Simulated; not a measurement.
# How the atoms sit in TaC

TaC, cubic, space group Fm3̄m (No. 225); a = 4.454 Å. Cell and atoms were relaxed with r²SCAN with rVV10 dispersion.

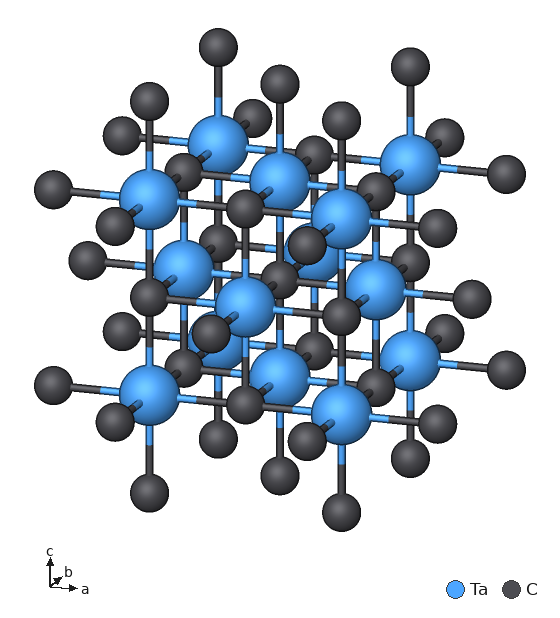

Atoms beyond the cell are drawn where they complete the neighbours of those inside.

**By how many C atoms is Ta surrounded, and in which shape?** Six C, at the corners of a regular octahedron, 2.23 Å away.

**And seen from C: to which atoms is it bound?** To six Ta.

**Which formula do these two numbers give?** Each Ta has 6 bonds to C and each C has 6 to Ta, so there is 6/6 = 1 C for each Ta: TaC.

Cost of the run (cell relaxation, r2SCAN+rVV10, TaC, 2 atoms, k-mesh 14×14×14, cutoff 500 eV): 9.8 s of wall time on 4 threads of Arm Neoverse N1, shared host.
